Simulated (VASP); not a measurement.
# Neighbours in BaMn₂P₂, shell by shell

BaMn₂P₂ (space group I4/mmm, No. 139); a = 3.789 Å and c = 12.316 Å. Cell and atoms were relaxed with PBEsol in VASP.

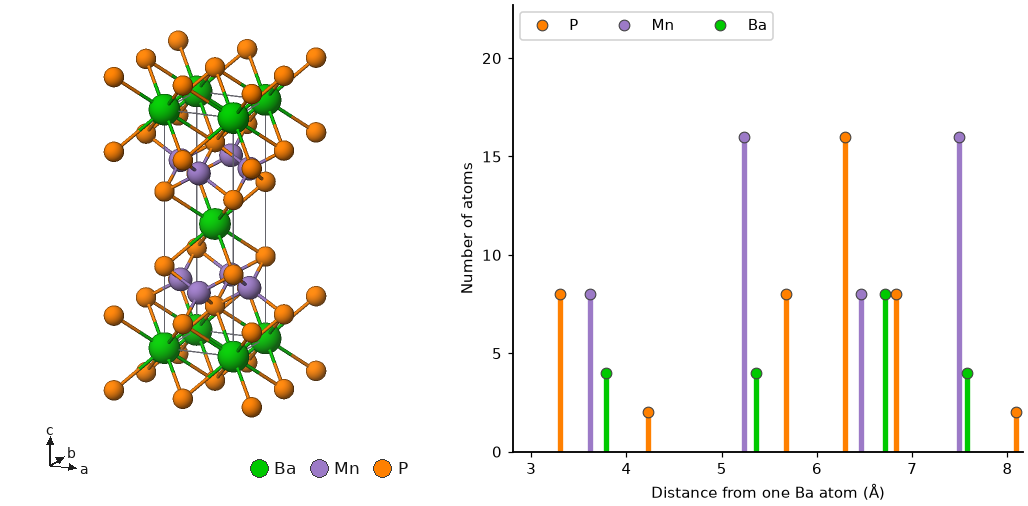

Counting outward from one Ba, the atoms come in shells: 8 P at 3.30 Å, 8 Mn at 3.61 Å, 4 Ba at 3.79 Å and 2 P at 4.23 Å. These are the distances at which a pair distribution function of the crystal peaks. The nearest other Ba atoms lie 3.79 Å away, 1.15 times as far as the first shell.

| distance (Å) | element | atoms |
| --- | --- | --- |
| 3.301 | P | 8 |
| 3.615 | Mn | 8 |
| 3.789 | Ba | 4 |
| 4.230 | P | 2 |
| 5.237 | Mn | 16 |
| 5.358 | Ba | 4 |
| 5.678 | P | 8 |
| 6.293 | P | 16 |
| 6.463 | Mn | 8 |
| 6.715 | Ba | 8 |
| 6.826 | P | 8 |
| 7.492 | Mn | 16 |
| 7.577 | Ba | 4 |
| 8.086 | P | 2 |

Cost of the run (VASP, cell relaxation, PBEsol, spin-polarised, BaMn2P2, 5 atoms, k-mesh 6×6×6, cutoff 450 eV): 1.9 min of wall time on 8 MPI ranks of Intel Xeon Platinum 8559C (Emerald Rapids), shared host.
